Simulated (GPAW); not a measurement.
# Cs2AgSbBr6 (Fm-3m): G0W0 with GPAW, start to end

How does a plane-wave GW calculation on Cs2AgSbBr6 (Fm-3m) run from the first input to the gap?

Program: GPAW 26.7.0. Level of theory: LDA and many-body steps on it, plane waves. Results are calculated unless marked as measured.

**The experiments to reproduce.**

- Gap 2.18 eV: indirect optical gap from Tauc plot; photothermal deflection spectroscopy; film (solution-processed film on quartz, about 200 nm thick) (“Bandgap Lowering in Mixed Alloys of Cs2Ag(SbxBi1-x)Br6 Double Perovskite Thin Films”, 2020, arxiv:2007.00388).

Report form: the programs' logs are mostly left out.

### 1. The starting structure

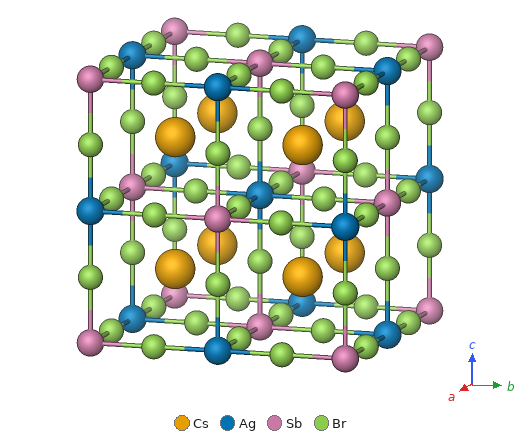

The starting structure, seen slightly off an axis (caesium orange, silver blue, antimony pink, bromine green). This picture shows the conventional cell, with its axes. Some periodic images of atoms are drawn too.

The cell and positions are those that the Materials Project relaxed with its own functionals (PBE, PBE+U or r2SCAN), kept fixed. Spin-orbit coupling is left out unless a step names it.

### 2. Ground state

This step: GPAW 26.7.0; DFT, LDA, plane waves, PAW.

The ground-state density comes first.

Input file run.py:

```python
import json
import numpy as np
from gpaw.mpi import world
from ase import Atoms
from gpaw import GPAW, PW, FermiDirac

atoms = Atoms(['Cs', 'Cs', 'Ag', 'Sb', 'Br', 'Br', 'Br', 'Br', 'Br', 'Br'],
    cell=[[0.0000000000, 5.6892530000, 5.6892530000],
      [5.6892530000, 0.0000000000, 5.6892530000],
      [5.6892530000, 5.6892530000, 0.0000000000]],
    scaled_positions=[[0.7500000000, 0.7500000000, 0.7500000000],
      [0.2500000000, 0.2500000000, 0.2500000000],
      [0.5000000000, 0.5000000000, 0.5000000000],
      [0.0000000000, 0.0000000000, 0.0000000000],
      [0.7515540000, 0.2484460000, 0.2484460000],
      [0.2484460000, 0.2484460000, 0.7515540000],
      [0.2484460000, 0.7515540000, 0.7515540000],
      [0.2484460000, 0.7515540000, 0.2484460000],
      [0.7515540000, 0.2484460000, 0.7515540000],
      [0.7515540000, 0.7515540000, 0.2484460000]],
    pbc=(True, True, True))
calc = GPAW(mode=PW(450),
    xc='LDA',
    kpts={'size': (4, 4, 4), 'gamma': True},
    occupations=FermiDirac(0.001),
    nbands=-11,
    convergence={'density': 1e-6, 'bands': -3},
    maxiter=100,
    txt='gs.txt')
atoms.calc = calc
res = {'energy': atoms.get_potential_energy()}
kpts = calc.get_ibz_k_points()
res['kpts'] = kpts
res['eigenvalues'] = [calc.get_eigenvalues(kpt=k) for k in range(len(kpts))]
res['n_electrons'] = calc.get_number_of_electrons()
calc.write('gs.gpw')

if world.rank == 0:
    with open('result.json', 'w') as f:
        json.dump(res, f, default=lambda x: x.tolist())
```

Run with:

```console
> mpirun -n 4 gpaw python run.py
```

It took 58 s on 4 MPI ranks of Intel Xeon 6975P-C (Granite Rapids), shared host; peak memory 1.2 GiB.

Numbers from this step:

| Property | Result |
| --- | --- |
| total energy | -33.98 eV |
| gap | 0.7528 eV |
| k of the valence top | 0.5, 0.5, 0 |
| k of the conduction bottom | 0.5, 0.5, 0.5 |
| least direct gap | 1.919 eV |

The gap is indirect, with the least direct gap 1.17 eV higher.

### 3. Bands along the symmetry lines

The cheap functional maps the bands first; the places of the edges decide which points the dearer methods must see.

Input file run.py:

```python
import json
import numpy as np
from gpaw.mpi import world
from gpaw import GPAW

path = [[0.000000, 0.000000, 0.000000],
    [0.062500, 0.000000, 0.062500],
    [0.125000, 0.000000, 0.125000],
    [0.187500, 0.000000, 0.187500],
    [0.250000, 0.000000, 0.250000],
    [0.312500, 0.000000, 0.312500],
    [0.375000, 0.000000, 0.375000],
    [0.437500, 0.000000, 0.437500],
    [0.500000, 0.000000, 0.500000],
    [0.515625, 0.031250, 0.515625],
    [0.531250, 0.062500, 0.531250],
    [0.546875, 0.093750, 0.546875],
    [0.562500, 0.125000, 0.562500],
    [0.578125, 0.156250, 0.578125],
    [0.593750, 0.187500, 0.593750],
    [0.609375, 0.218750, 0.609375],
    [0.625000, 0.250000, 0.625000],
    [0.375000, 0.375000, 0.750000],
    [0.328125, 0.328125, 0.656250],
    [0.281250, 0.281250, 0.562500],
    [0.234375, 0.234375, 0.468750],
    [0.187500, 0.187500, 0.375000],
    [0.140625, 0.140625, 0.281250],
    [0.093750, 0.093750, 0.187500],
    [0.046875, 0.046875, 0.093750],
    [0.000000, 0.000000, 0.000000],
    [0.062500, 0.062500, 0.062500],
    [0.125000, 0.125000, 0.125000],
    [0.187500, 0.187500, 0.187500],
    [0.250000, 0.250000, 0.250000],
    [0.312500, 0.312500, 0.312500],
    [0.375000, 0.375000, 0.375000],
    [0.437500, 0.437500, 0.437500],
    [0.500000, 0.500000, 0.500000],
    [0.500000, 0.468750, 0.531250],
    [0.500000, 0.437500, 0.562500],
    [0.500000, 0.406250, 0.593750],
    [0.500000, 0.375000, 0.625000],
    [0.500000, 0.343750, 0.656250],
    [0.500000, 0.312500, 0.687500],
    [0.500000, 0.281250, 0.718750],
    [0.500000, 0.250000, 0.750000],
    [0.500000, 0.218750, 0.718750],
    [0.500000, 0.187500, 0.687500],
    [0.500000, 0.156250, 0.656250],
    [0.500000, 0.125000, 0.625000],
    [0.500000, 0.093750, 0.593750],
    [0.500000, 0.062500, 0.562500],
    [0.500000, 0.031250, 0.531250],
    [0.500000, 0.000000, 0.500000]]
calc = GPAW('gs.gpw').fixed_density(kpts=path,
    symmetry='off',
    nbands=56,
    convergence={'bands': 52},
    txt='bands.txt')
res = {}
kpts = calc.get_ibz_k_points()
res['kpts'] = kpts
res['eigenvalues'] = [calc.get_eigenvalues(kpt=k) for k in range(len(kpts))]
res['n_electrons'] = calc.get_number_of_electrons()

if world.rank == 0:
    with open('result.json', 'w') as f:
        json.dump(res, f, default=lambda x: x.tolist())
```

Run with:

```console
> mpirun -n 4 gpaw python run.py
```

It took 3 min on 4 MPI ranks; peak memory 1.8 GiB.

Numbers from this step:

* gap: 0.7528 eV
* k of the valence top: 0.5, 0, 0.5
* k of the conduction bottom: 0.5, 0.5, 0.5
* least direct gap: 1.787 eV

The gap is 0.753 eV, as in the run before at this level.

Electronic bands along the path, in eV, zero at the top of the highest filled band:

```csv
point,band 43,band 44,band 45,band 46,band 47,band 48,band 49,band 50
Γ,-1.20,-1.20,-0.93,-0.93,1.84,1.84,1.84,3.20
X,-1.57,-1.22,-0.93,0.00,2.28,2.28,2.60,3.71
U,-1.53,-1.40,-1.18,-0.19,1.78,2.52,2.74,4.43
jump to K,-1.53,-1.40,-1.18,-0.19,1.78,2.52,2.74,4.43
Γ,-1.20,-1.20,-0.93,-0.93,1.84,1.84,1.84,3.20
L,-1.48,-1.33,-1.33,-1.18,0.75,3.12,3.12,4.55
W,-1.45,-1.45,-1.42,-0.10,2.07,2.45,2.45,4.60
X,-1.57,-1.22,-0.93,0.00,2.28,2.28,2.60,3.71
```

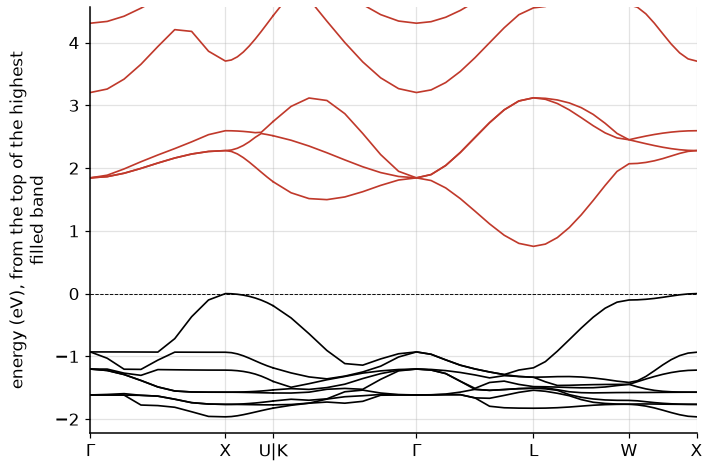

Electronic bands along the path; lines of filled and empty bands in two colours.

### 4. Empty states on the mesh, 2×2×2 mesh, 448 bands

The sums over transitions need many empty states on a uniform mesh; this step solves for them.

Input file run.py:

```python
import json
import numpy as np
from gpaw.mpi import world
from gpaw import GPAW

calc = GPAW('gs.gpw').fixed_density(kpts={'size': (2, 2, 2), 'gamma': True},
    nbands=522,
    convergence={'bands': 448},
    txt='nscf.txt')
calc.write('full.gpw', mode='all')
res = {}
kpts = calc.get_ibz_k_points()
res['kpts'] = kpts
res['eigenvalues'] = [calc.get_eigenvalues(kpt=k) for k in range(len(kpts))]
res['n_electrons'] = calc.get_number_of_electrons()

if world.rank == 0:
    with open('result.json', 'w') as f:
        json.dump(res, f, default=lambda x: x.tolist())
```

Run with:

```console
> mpirun -n 4 gpaw python run.py
```

The job ended after 1.9 min (4 MPI ranks; peak memory 1.4 GiB).

Numbers from this step:

```
gap                                                           : 0.7528 eV
k of the valence top                                          : 0.5, 0.5, 0
k of the conduction bottom                                    : 0.5, 0.5, 0.5
least direct gap                                              : 1.936 eV
k points computed                                             : 3
lowest point of the top converged band, above the valence top : 57.2638 eV
```

On this mesh the gap is 0.753 eV.

### 5. Screening and self-energy, 2×2×2 mesh, 438 bands, screening to 65 eV

Now the one-shot GW correction: screening in the RPA, then the self-energy of the levels asked for.

This step: G0W0 on LDA, plane waves, PAW.

Input file run.py:

```python
import json
import numpy as np
from gpaw.mpi import world
from gpaw.response.g0w0 import G0W0

gw = G0W0('full.gpw',
    filename='gw',
    kpts=[0, 1, 2],
    bands=(44, 48),
    ecut=65,
    nbands=438,
    integrate_gamma='WS',
    ppa=True)
gw.calculate()
res = {mode: {k: v for k, v in r.items() if k != 'sigma_eskwn'}
       for mode, r in gw.all_results.items()}

if world.rank == 0:
    with open('result.json', 'w') as f:
        json.dump(res, f, default=lambda x: x.tolist())
```

Run with:

```console
> mpirun -n 4 gpaw python run.py
```

Run time: 2.2 min. Hardware: 4 MPI ranks; peak memory 4.3 GiB.

This step gave:

```yaml
g0w0_gap_on_the_points_computed: 1.621 eV
least_direct_g0w0_gap_on_the_computed_points: 2.925 eV
z_at_the_valence_top: 0.7858
z_at_the_conduction_bottom: 0.8024
starting_gap_on_the_mesh: 0.7528 eV
k_of_the_valence_top: 0.5, 0.5, 0
k_of_the_conduction_bottom: 0.5, 0.5, 0.5
```

The gap on the mesh goes from 0.75 eV to 1.62 eV, a correction of +0.87 eV.

Limits: finite bands, cutoff and mesh; d shell near the gap, gap tends to lie low; no spin-orbit coupling; coarse k mesh. v1 is the top filled band, c1 the lowest empty one. The levels before and after the correction (eV, zero at the valence-band top of each column):

```csv
,conduction bottom,valence top
Kohn-Sham,0.75,0.00
G0W0,1.62,0.00
```

```csv
,level,energy (eV)
Kohn-Sham,(0.5 0.5 0) v2,-0.935
Kohn-Sham,(0.5 0.5 0) v1,0.000
Kohn-Sham,(0.5 0.5 0) c1-c2,2.279
Kohn-Sham,(0.5 0.5 0.5) v2,-1.333
Kohn-Sham,(0.5 0.5 0.5) v1,-1.183
Kohn-Sham,(0.5 0.5 0.5) c1,0.753
Kohn-Sham,(0.5 0.5 0.5) c2,3.120
G0W0,(0.5 0.5 0) v2,-1.179
G0W0,(0.5 0.5 0) v1,0.000
G0W0,(0.5 0.5 0) c1-c2,3.147
G0W0,(0.5 0.5 0.5) v2,-1.836
G0W0,(0.5 0.5 0.5) v1,-1.304
G0W0,(0.5 0.5 0.5) c1,1.621
G0W0,(0.5 0.5 0.5) c2,4.079
```

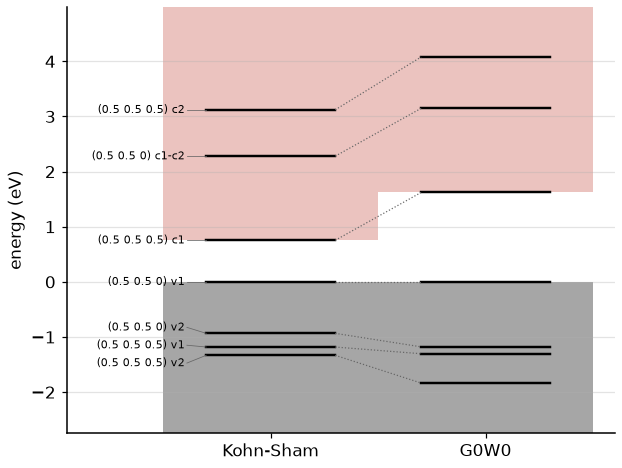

Levels before and after the correction. Shaded: valence and conduction bands.

### 6. Where the time went

Times are wall times on 4 MPI ranks of Intel Xeon 6975P-C (Granite Rapids), shared host, good to a factor of about two.

```csv
step,time,share,memory (GiB)
ground state,58 s,12 %,1.2
bands along the symmetry lines,3 min,37 %,1.8
empty states on the mesh,1.9 min,24 %,1.4
screening and self-energy,2.2 min,27 %,4.3
```

### 7. Summary of results

```
LDA gap              : 0.75 eV, indirect
G0W0 gap on the mesh : 1.62 eV
GW settings          : 2×2×2 mesh, 438 bands, screening to 65 eV, Godby-Needs plasmon pole
known limits         : not at the basis limit; d shell near the gap, gap tends to lie low; no spin-orbit coupling; coarse k mesh
```

In words: G0W0 moves the gap on the mesh from 0.75 eV to 1.62 eV (+0.87 eV), with Z of 0.79 and 0.80 at the edges. Against experiment, by G0W0@LDA: the gap of 1.62 eV lies −0.56 eV from the measured 2.18 eV (indirect, 2020). The calculation has static nuclei and no excitons; a measured gap holds zero-point and thermal motion, which mostly lowers it. Bands and cutoff are finite, so the gap is not at the basis limit. The miss can reach some tenths of an eV and take either sign; the mesh is an error of its own. These stock PAW sets were not made for GW; the filled d or f shell of Br lies in the frozen core, which bears on start and correction. The 2×2×2 mesh is coarse for this cell, which bears on the long-range parts of exchange and screening. A d shell, filled or nearly so, lies near the gap. One-shot GW converges very slowly in bands there, not always from below, and on a semilocal start the gap tends to come out low; starts rich in exact exchange can overshoot instead. The many-body steps are scalar-relativistic: spin-orbit coupling is not in them.

[Paths, hosts, dates, memory and timing lines, banners, echoed tables and standing remarks are left out of the program output.]

[Logs are printed without paths, hosts, clocks, repeated set-up lines and the standing remarks that a program may print on its own settings, such as how far it seeks lower states.]

[Runs of the session that timed out or met a known fault of the program may be left out.]

[Hosts, paths, dates, database ids (printed as entryN), source tags and the programs' standing remarks are cut or masked in the printed files.]
